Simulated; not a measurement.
# GeH₃ (doublet): correlated methods under varied settings at scale of all distances = 1.772

What do other methods and options give for GeH₃ (doublet) at this geometry, and how long do they take?

Method: the settings change from run to run; program: unnamed code, Gaussian basis.

20 further runs of the same task are left out: 2 for a known fault of the program, 12 that didn't finish, 6 set aside as unsound or not needed.

### Step 1. What is computed

The geometry derives from a PBE0/def2-TZVP stationary point (not a proven minimum). All distances are scaled together. No spin-orbit coupling is included. The filled d shell of Ge may be among the frozen orbitals whatever the setting's name suggests; the logs give the count.

4 atoms, charge 0, spin multiplicity 2.

Atoms are counted from 1 here; the program's logs count them from 0.

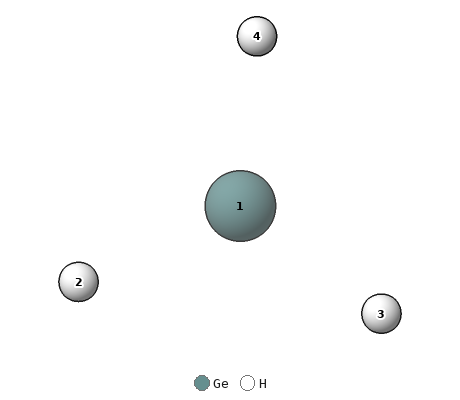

The structure; germanium teal, hydrogen white; atoms are numbered from 1 in the order of the file.

### Step 2. NEVPT4(SD)(3,3)/6-31G

in.yaml reads:

```yaml
crystal:
  periodic: [false, false, false]
  atoms:
    - {symbol: Ge, position_ang: [0.000060, -0.000005, -0.033189]}
    - {symbol: H, position_ang: [2.595991, 0.029927, 0.801960]}
    - {symbol: H, position_ang: [-1.325961, 2.234656, 0.794571]}
    - {symbol: H, position_ang: [-1.274334, -2.264224, 0.795340]}
basis:
  gaussian: {orbitals: 6-31G, fitting: {mean_field: def2-universal-jkfit}, point_charges: [{charge: -0.50, position_ang: [6.062, 0.179, 0.621]}]}
magnetization: {spin_polarized: false, initial_magnetization: 1}
correlation: {method: fic_nevpt4_sd, electrons: valence, active_space: {window: {electrons: 3, orbitals: 3}, states: [{multiplicity: 2, weights: [0.5, 0.5, 0.5]}, {multiplicity: 4, weights: [1]}]}}
```

On the command line:

```console
$ dft run in.yaml --threads 1 --pin off --events-out ev --progress --plain --max-ram 2393MiB
```

Log (excerpt; [...] marks lines left out):

```text
Functional definition: HF
  name "HF"
  cite "Fock, Z. Phys. 61, 126 (1930) doi:10.1007/BF01340294"
  parent pbe
[...]
320 factors; integrals over basis functions are off by at most 1.8e-1 eV
[...]
mean field -56502.37604854 eV, -2076.4240210978 hartree, gradient 3.0e-6 eV, S^2 0.750000; 3 other end points of the search recorded, 0 dependent functions left out
reference -56502.37604854 eV, -2076.4240210978 hartree; 18, 17 occupied and 17, 18 virtual orbitals, 320 factors
state -56503.22539821 eV, -2076.4552341226 hartree
state -56502.77383682 eV, -2076.4386395476 hartree
state -56499.98216808 eV, -2076.3360476134 hartree
state -56503.22539821 eV, -2076.4552341226 hartree; corrected -56509.35614437 eV, -2076.6805348884 hartree
state -56502.77383682 eV, -2076.4386395476 hartree; corrected -56508.95419833 eV, -2076.6657636438 hartree
state -56499.98216808 eV, -2076.3360476134 hartree; corrected -56513.93022058 eV, -2076.8486290885 hartree
state -56502.78032476 eV, -2076.4388779748 hartree
state -56502.78032476 eV, -2076.4388779748 hartree; corrected -56508.81889630 eV, -2076.6607913858 hartree
state -56503.22416393 eV, -2076.4551887634 hartree
state -56502.77313889 eV, -2076.4386138991 hartree
state -56499.98330220 eV, -2076.3360892917 hartree
state -56503.22416393 eV, -2076.4551887634 hartree; corrected -56509.35602154 eV, -2076.6805303742 hartree
state -56502.77313889 eV, -2076.4386138991 hartree; corrected -56508.95478715 eV, -2076.6657852826 hartree
state -56499.98330220 eV, -2076.3360892917 hartree; corrected -56513.91498502 eV, -2076.8480691922 hartree
state -56502.77922486 eV, -2076.4388375543 hartree
state -56502.77922486 eV, -2076.4388375543 hartree; corrected -56508.81893304 eV, -2076.6607927360 hartree
state -56503.22539821 eV, -2076.4552341226 hartree; corrected -56509.35614437 eV, -2076.6805348884 hartree
state -56502.77383682 eV, -2076.4386395476 hartree; corrected -56508.95419833 eV, -2076.6657636438 hartree
state -56499.98216808 eV, -2076.3360476134 hartree; corrected -56513.93022058 eV, -2076.8486290885 hartree
state -56502.78032476 eV, -2076.4388779748 hartree; corrected -56508.81889630 eV, -2076.6607913858 hartree
[...]
WARN: the results are in doubt because a perturber of the state at -56499.98216808 eV, -2076.3360476134 hartree has the amplitude 0.55; its orbitals belong in the active space
Total energy: -56509.97567118 eV, -2076.7033020785 hartree
In doubt: a perturber of the state at -56499.98216808 eV, -2076.3360476134 hartree has the amplitude 0.55; its orbitals belong in the active space
```

It took 1.9 s on 1 thread of Arm Neoverse V1, shared host.

From the report: 9 determinants; active occupations (of the averaged states) 1.21, 1.05, 0.74. Mind the lines of doubt at the end of the log.

### Step 3. CCSD(T) on ROHF/6-31G

in.yaml reads:

```yaml
crystal:
  periodic: [false, false, false]
  atoms:
    - {symbol: Ge, position_ang: [0.000060, -0.000005, -0.033189]}
    - {symbol: H, position_ang: [2.595991, 0.029927, 0.801960]}
    - {symbol: H, position_ang: [-1.325961, 2.234656, 0.794571]}
    - {symbol: H, position_ang: [-1.274334, -2.264224, 0.795340]}
basis:
  gaussian: {orbitals: 6-31G}
magnetization: {spin_polarized: false, initial_magnetization: 1}
correlation: {method: ccsd_t, electrons: all}
```

Launched as before.

Log (excerpt; [...] marks lines left out):

```text
Functional definition: HF
  name "HF"
  cite "Fock, Z. Phys. 61, 126 (1930) doi:10.1007/BF01340294"
  parent pbe
[...]
358 factors; integrals over basis functions are off by at most 5.6e-4 eV
[...]
mean field -56502.23245576 eV, -2076.4187441604 hartree, gradient 2.3e-6 eV, S^2 0.750000; 16 other end points of the search recorded, 0 dependent functions left out
[...]
determinant -56502.23245576 eV, -2076.4187441604 hartree, with singles and doubles -56511.07883958 eV, -2076.7438427695 hartree
determinant -56501.26532612 eV, -2076.3832028016 hartree, with singles and doubles -56511.02579468 eV, -2076.7418934056 hartree
determinant -56501.16648445 eV, -2076.3795704375 hartree, with singles and doubles -56511.05673246 eV, -2076.7430303480 hartree
determinant -56500.34392022 eV, -2076.3493417595 hartree, with singles and doubles -56510.04174392 eV, -2076.7057302071 hartree
determinant -56498.79498320 eV, -2076.2924193741 hartree, with singles and doubles -56509.53121536 eV, -2076.6869686287 hartree
determinant -56497.65732350 eV, -2076.2506111512 hartree, with singles and doubles -56509.80006518 eV, -2076.6968486772 hartree
determinant -56502.23245576 eV, -2076.4187441604 hartree, with singles and doubles -56511.12582651 eV, -2076.7455695074 hartree
determinant -56501.26532612 eV, -2076.3832028016 hartree, with singles and doubles -56511.10057907 eV, -2076.7446416810 hartree
determinant -56501.16648445 eV, -2076.3795704375 hartree, with singles and doubles -56511.05829787 eV, -2076.7430878755 hartree
unrestricted determinant -56504.49592176 eV, -2076.5019250016 hartree, S^2 2.2386
reference -56501.16648445 eV, -2076.3795704375 hartree; 18, 17 occupied and 17, 18 virtual orbitals, 358 factors
second order -8.33971796 eV of doubles, -0.29075252 eV of singles
cycle   1  -9.89180762 eV  change    5.8e-6 eV  update   3.1e-6
perturbative correction -0.35338461 eV, -0.0129866450 hartree
WARN: these amplitudes may be one of several solutions (largest doubles amplitude 0.21, level shift 0.27 eV)
Total energy: -56511.41167669 eV, -2076.7560743076 hartree
```

Run time: 14 s. Hardware: 1 thread of Arm Neoverse V1, shared host.

From the report: correlation -10.2452 eV; T1 0.041; largest double amplitude 0.21. The report flags that the cluster equations may have other roots.

### Step 4. CCSDT(Q)/B on ROHF/6-31G

Edit in.yaml of step 3 so:

```diff
@@ -10,2 +10,2 @@
 magnetization: {spin_polarized: false, initial_magnetization: 1}
-correlation: {method: ccsd_t, electrons: all}
+correlation: {method: ccsdt_q_b, electrons: outside_noble_gas}
```

The command is unchanged.

Log (excerpt; [...] marks lines left out):

```text
Functional definition: HF
  name "HF"
  cite "Fock, Z. Phys. 61, 126 (1930) doi:10.1007/BF01340294"
  parent pbe
[...]
556 factors; integrals over basis functions are off by at most 7.0e-8 eV
[...]
mean field -56502.23247002 eV, -2076.4187446845 hartree, gradient 1.5e-6 eV, S^2 0.750000; 16 other end points of the search recorded, 0 dependent functions left out
[...]
determinant -56502.23247002 eV, -2076.4187446845 hartree, with singles and doubles -56505.97786011 eV, -2076.5563852318 hartree
determinant -56501.26535080 eV, -2076.3832037089 hartree, with singles and doubles -56505.95831836 eV, -2076.5556670855 hartree
determinant -56501.16651494 eV, -2076.3795715577 hartree, with singles and doubles -56505.97535271 eV, -2076.5562930863 hartree
determinant -56500.34392984 eV, -2076.3493421130 hartree, with singles and doubles -56504.95219880 eV, -2076.5186928738 hartree
[...]
determinant -56501.26535080 eV, -2076.3832037089 hartree, with singles and doubles -56506.02431232 eV, -2076.5580923187 hartree
determinant -56501.16651494 eV, -2076.3795715577 hartree, with singles and doubles -56505.98044639 eV, -2076.5564802755 hartree
unrestricted determinant -56504.49593660 eV, -2076.5019255471 hartree, S^2 2.2386
14 core orbitals not correlated: weight in the atoms' cores, before any rotation towards them, 1.000 or more for the frozen orbitals, at most 0.000 for the correlated occupied ones
reference -56501.16651494 eV, -2076.3795715577 hartree; 4, 3 occupied and 17, 18 virtual orbitals, 556 factors
second order -2.64242904 eV of doubles, -0.29062369 eV of singles
cycle   1  -4.81392930 eV  change    2.1e-6 eV  update   8.5e-2
[...]
cycle  29  -5.14150747 eV  change    3.3e-7 eV  update   1.6e-7
perturbative correction 0.00311774 eV, 0.0001145748 hartree
WARN: these amplitudes may be one of several solutions (largest doubles amplitude 0.23, level shift 0.27 eV)
Total energy: -56506.30490467 eV, -2076.5684038976 hartree
```

It took 8.5 s on 1 thread of Arm Neoverse V1, shared host.

From the report: correlation -5.1384 eV; T1 0.084; largest double amplitude 0.23. The report flags that the cluster equations may have other roots.

### Step 5. CISD/6-31G

Edit in.yaml of step 4 so:

```diff
@@ -10,2 +10,3 @@
 magnetization: {spin_polarized: false, initial_magnetization: 1}
-correlation: {method: ccsdt_q_b, electrons: outside_noble_gas}
+correlation: {active_space: {ras: {orbitals: [8, 1, 17], electrons: 17, max_holes: 2, max_particles: 2}, fixed_orbitals: true}}
+output: {forces: true}
```

The command is unchanged.

Log (excerpt; [...] marks lines left out):

```text
Functional definition: HF
  name "HF"
  cite "Fock, Z. Phys. 61, 126 (1930) doi:10.1007/BF01340294"
  parent pbe
[...]
358 factors; integrals over basis functions are off by at most 5.6e-4 eV
[...]
mean field -56502.23245576 eV, -2076.4187441604 hartree, gradient 2.3e-6 eV, S^2 0.750000; 14 other end points of the search recorded, 0 dependent functions left out
reference -56502.23245576 eV, -2076.4187441604 hartree; 18, 17 occupied and 17, 18 virtual orbitals, 358 factors
state -56508.62660152 eV, -2076.6537246829 hartree
[...]
WARN: the results are in doubt because the forces break the atoms' symmetry
Total energy: -56508.62660152 eV, -2076.6537246829 hartree
Atom 0 at     0.000060    -0.000005    -0.033189 Å, force     0.841597     1.500552     1.029396 eV/Å
Atom 1 at     2.595991     0.029927     0.801960 Å, force    -1.952638     0.108593    -0.529663 eV/Å
Atom 2 at    -1.325961     2.234656     0.794571 Å, force     1.109149    -1.612593    -0.523895 eV/Å
Atom 3 at    -1.274334    -2.264224     0.795340 Å, force     0.001893     0.003448     0.024163 eV/Å
Dipole moment:    -0.217924    -0.388594    -0.278218 e Å
In doubt: the forces break the atoms' symmetry
```

It took 6.5 s on 1 thread of Arm Neoverse V1, shared host.

From the report: 48,306 determinants. Mind the lines of doubt at the end of the log.

[end of part 1 of 2]
